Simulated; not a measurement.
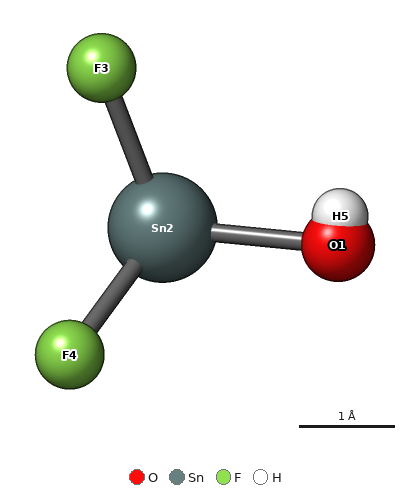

The input geometry (ball-and-stick view, seen at a tilt; atoms are numbered from 1 in the order of the input). Sticks mark near contacts. Bond lengths as drawn: F–Sn 1.91 to 1.92 Å, H–O 0.30 Å and O–Sn 1.96 Å.

**SnHOF$_{2}$: single-point calculation**

SnHOF$_{2}$, multiplicity 2, SMILES [OH][Sn]([F])[F], computed with UKS wPBEh/def2-mTZVPP.

Some settings of this run were made unusual or wrong on purpose. The geometry comes from this level: PBE0-D4/def2-TZVP. Figures and captions count atoms from 1; the log counts them from 0 in places.

Input
```yaml
crystal:
  periodic: [false, false, false]
  atoms:
    - {symbol: O, position_ang: [-0.436807, 1.249464, -0.323381]}
    - {symbol: Sn, position_ang: [-0.208083, -0.474924, 0.578339]}
    - {symbol: F, position_ang: [1.626600, -0.985737, 0.320322]}
    - {symbol: F, position_ang: [-1.230462, -1.712145, -0.460379]}
    - {symbol: H, position_ang: [-0.136807, 1.299464, -0.323381]}
basis:
  gaussian: {orbitals: def2-mTZVPP, final_grid: {core_spheres: 8, valence_spheres: 7, degree: 23}}
magnetization: {spin_polarized: true, initial_magnetization: 1}
hamiltonian: {xc: {name: wPBEh}}
output: {forces: true}
```

Machine: 4 threads of Arm Neoverse V1, 23 GiB of memory available, shared host.

Run as:
```bash
dft run in.yaml --threads 4 --pin off --events-out ev --progress --plain --max-ram 10444MiB
```

The program's output
```
Functional definition: wPBEh
  name "wPBEh"
  cite "Heyd, Scuseria & Ernzerhof, J. Chem. Phys. 118, 8207 (2003) doi:10.1063/1.1564060"
  cite "Krukau, Vydrov, Izmaylov & Scuseria, J. Chem. Phys. 125, 224106 (2006) doi:10.1063/1.2404663"
  cite "Heyd & Scuseria, J. Chem. Phys. 120, 7274 (2004) doi:10.1063/1.1668634"
  cite "Ernzerhof & Perdew, J. Chem. Phys. 109, 3313 (1998) doi:10.1063/1.476928"
  cite "Perdew, Burke & Ernzerhof, Phys. Rev. Lett. 77, 3865 (1996) doi:10.1103/PhysRevLett.77.3865"
  parent pbe
  parameter a = 0.25
  parameter omega = 0.11/bohr
  exchange = wpbe_x - a*pbe_x_sr(omega) + a*exact_x_sr(omega)
  correlation = pbe_c
963 factors; their error is unknown
69 factors; integrals over basis functions are off by at most 4.8e-7 eV
mean field evaluation 1: about -13203.8768 eV, gradient 9.1e1 eV
mean field evaluation 2: about -13022.4419 eV, gradient 1.8e2 eV
mean field evaluation 4: about -13223.7437 eV, gradient 3.9e1 eV
mean field evaluation 8: about -13227.9844 eV, gradient 3.6e-1 eV
mean field evaluation 16: about -13228.0640 eV, gradient 3.6e-4 eV
mean field -13228.06404589 eV, -486.1223873827 hartree, gradient 2.3e-5 eV, S^2 0.753852; 0 other end points of the search recorded, 0 dependent functions left out
the calculation of the forces begins
reference -13228.06408547 eV, -486.1223888372 hartree; 25, 24 occupied and 88, 89 virtual orbitals, 963 factors
Total energy: -13228.06408547 eV, -486.1223888372 hartree
Atom 0 at    -0.436807     1.249464    -0.323381 Å, force  -771.652781  -131.547705     1.310100 eV/Å
Atom 1 at    -0.208083    -0.474924     0.578339 Å, force    -0.790000    -0.365300     0.562065 eV/Å
Atom 2 at     1.626600    -0.985737     0.320322 Å, force     0.369167     0.029149    -0.114354 eV/Å
Atom 3 at    -1.230462    -1.712145    -0.460379 Å, force    -0.258417    -0.344979    -0.178686 eV/Å
Atom 4 at    -0.136807     1.299464    -0.323381 Å, force   772.332031   132.228835    -1.579126 eV/Å
Dipole moment:    -0.016506     0.129033     0.583638 e Å
```

What the run reported

```tsv
quantity	value
outcome	converged
total energy	−13228.0641 eV
⟨S²⟩	0.754
SCF solution under orbital rotations	stable
largest force (length of the vector)	783.571 eV/Å
dipole moment	2.87 D
wall time	1.8 s (CPU time 6.1 s)
peak memory	0.23 GiB
```

What went wrong

The input was spoiled on purpose: two atoms are placed far too close. The program still converged, but the numbers can't be taken as results for the intended system.
